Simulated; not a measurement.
# 1T-TiS₂ monolayer: X-ray emission and the states behind it

1T-TiS₂ monolayer, a = 3.277 Å in the plane. An LDA calculation by the program (a plane-wave cutoff of 420 eV and 12 × 12 × 1 k-points). Each emission line was made from the density of states around the emitting atom, broadened by 0.3 eV (Gaussian, full width), by the core hole's lifetime and by 0.05 eV more for each eV of depth, for the lifetime of the hole that is left in the band, without transition matrix elements; energies count from the Fermi level, not from the core level.

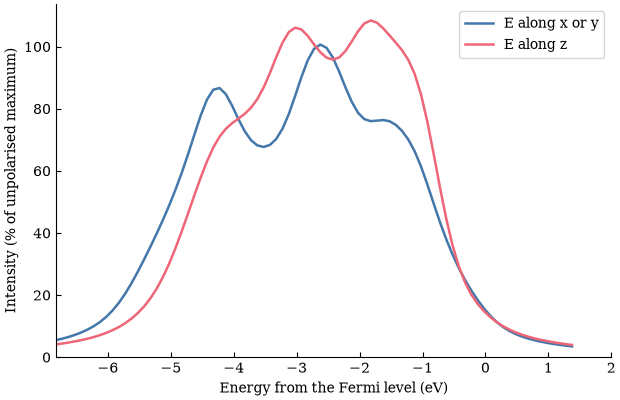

Peaks of over 60 % of a curve's maximum lie at −4.2, −2.6 and −1.6 eV with E along x or y; −3.0 and −1.8 eV with E along z. The S K-beta line shows p states of S, and light polarised along an axis picks the p orbitals that point along it. The difference between the curves is the anisotropy of these orbitals in the crystal.

Counted by oxidation states this would be a semiconductor: LDA makes gaps too small and may have closed this one.

Run time: 2.4 s on 4 threads of Intel Xeon Platinum 8488C (Sapphire Rapids), shared host (SCF, states at listed k-points, fields at the nuclei and DOS, LDA, TiS2, 3 atoms, k-mesh 12×12×1, cutoff 420 eV).
